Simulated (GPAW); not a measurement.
Consider CaMgAsO4F (Tilasite, C2/c).

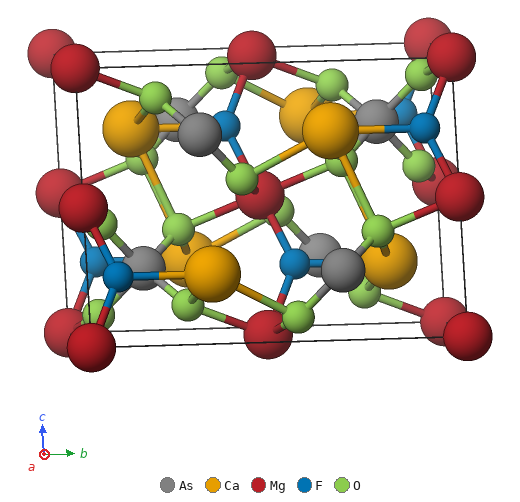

The structure (arsenic grey, calcium orange, magnesium red, fluorine blue, oxygen green). Bonds to atoms that aren't drawn are left out. Some periodic images of atoms are drawn too.

```
As Ca Mg F O
1.0
     3.34050   -4.47500    0.00000
     3.34050    4.47500    0.00000
    -2.76477    0.00000    6.48178
As Ca Mg F O
2 2 2 2 8
Cartesian
  2.6493 1.6065 1.6204
  1.2669 -1.6065 4.8613
  2.6493 -1.5018 1.6204
  1.2669 1.5018 4.8613
  0.0000 0.0000 0.0000
  -1.3824 0.0000 3.2409
  2.6493 -3.7420 1.6204
  1.2669 3.7420 4.8613
  0.1506 -2.5516 5.7007
  2.3833 -2.5516 4.0219
  3.7656 2.5516 0.7811
  1.5330 2.5516 2.4598
  3.3598 0.5710 2.7411
  1.9388 0.5710 0.4997
  0.5564 -0.5710 3.7406
  1.9774 -0.5710 5.9820
```

Absorber: atom 7, with 2 Mg at 1.91 Å and 1 Ca at 2.24 Å (distorted trigonal planar, site symmetry 2). Method: GPAW, LDA, full core hole (charged cell), 16-atom cell with 5.6 Å between holes, 4×4×3 k points, dipole transitions, Gaussian full width 0.9 eV up to 4 eV, rising linearly to 3.5 eV at 25 eV.

**Question.** What does the F K edge look like?

Main maxima up to 24 eV above the zero (height): 4.9 eV (1.43), 8.0 eV (2.93), 12.6 eV (0.92) and 23.7 eV (1.19). A K edge sees empty p states on the absorber. The total-energy difference plus the lowest empty eigenvalue puts the zero at 690.46 eV. One term is added: -9.89 eV, since the hole is spin-paired here and a spin-polarised one costs that much less in the free atom (computed apart). The photon energy is then 680.57 eV. The functional and the charged cell's background leave an error in such absolute values: in the free atom LDA prices this hole 4.7 eV below PBE (computed apart), and PBE is itself good to a few eV.

The F K spectrum (energy from the lowest empty level; intensity scaled to a mean of 1 over the first 20 eV; polarised curves are means over the symmetry-equivalent atoms):

```tsv
E (eV)	isotropic	ε ∥ x	ε ∥ y	ε ∥ z
-2.0	0.00	0.00	0.00	0.00
-0.5	0.00	0.00	0.00	0.00
1.0	0.14	0.12	0.09	0.20
2.5	0.70	1.17	0.22	0.72
4.0	1.10	0.79	1.68	0.83
5.5	1.36	1.01	2.41	0.64
7.0	2.13	2.05	2.64	1.71
8.5	2.63	2.66	1.05	4.19
10.0	0.77	0.81	0.24	1.27
11.5	0.82	0.72	0.52	1.21
13.0	0.91	0.58	0.93	1.21
14.5	0.64	0.42	0.77	0.75
16.0	0.51	0.48	0.55	0.50
17.5	0.64	0.69	0.62	0.60
19.0	0.75	0.73	0.73	0.79
20.5	0.93	0.79	0.91	1.10
22.0	1.11	0.98	1.07	1.29
23.5	1.19	1.16	1.10	1.30
25.0	1.16	1.21	1.13	1.14
26.5	1.12	1.23	1.25	0.88
28.0	1.06	1.18	1.33	0.68
29.5	1.03	1.07	1.38	0.64
```

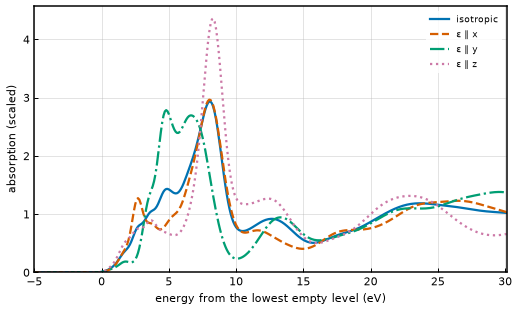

The F K edge.

The holes are only 5.6 Å apart, so the shape is probably not converged with cell size; no larger cell was run here. The mesh is coarse (0.32 Å⁻¹ between points), so small maxima may be mesh ripples. The structure is a published determination, not relaxed.

Run times and hardware (GPAW, LDA, CaMgAsO4F, 16 atoms, cutoff 500 eV), all on 4 MPI ranks of Intel Xeon Platinum 8488C (Sapphire Rapids), shared host:

| run | k-mesh | spectrum's k-mesh | empty bands | core hole | wall time |
| --- | --- | --- | --- | --- | --- |
| SCF | 4×4×3 | – | – | – | 65 s |
| core-level spectrum | 3×3×3 | 4×4×3 | 118 | FCH | 1.9 min |

[Banner, clock and machine lines of the logs are left out without a mark of their own.]

[Logs are printed without paths, hosts, clocks, repeated set-up lines and the standing remarks that a program may print on its own settings, such as how far it seeks lower states.]

[Hosts, paths, dates, database ids (printed as entryN), source tags and the programs' standing remarks are cut or masked in the printed files.]

[Lists of maxima count a maximum above −3 eV only where it reaches 4 % of the highest in the window and stands out from its surroundings by 2 % of it (1.5 % where it reaches 55 %); shoulders and weaker maxima are passed over, and of the rest the first, up to two pre-edge ones and the few strongest are named.]
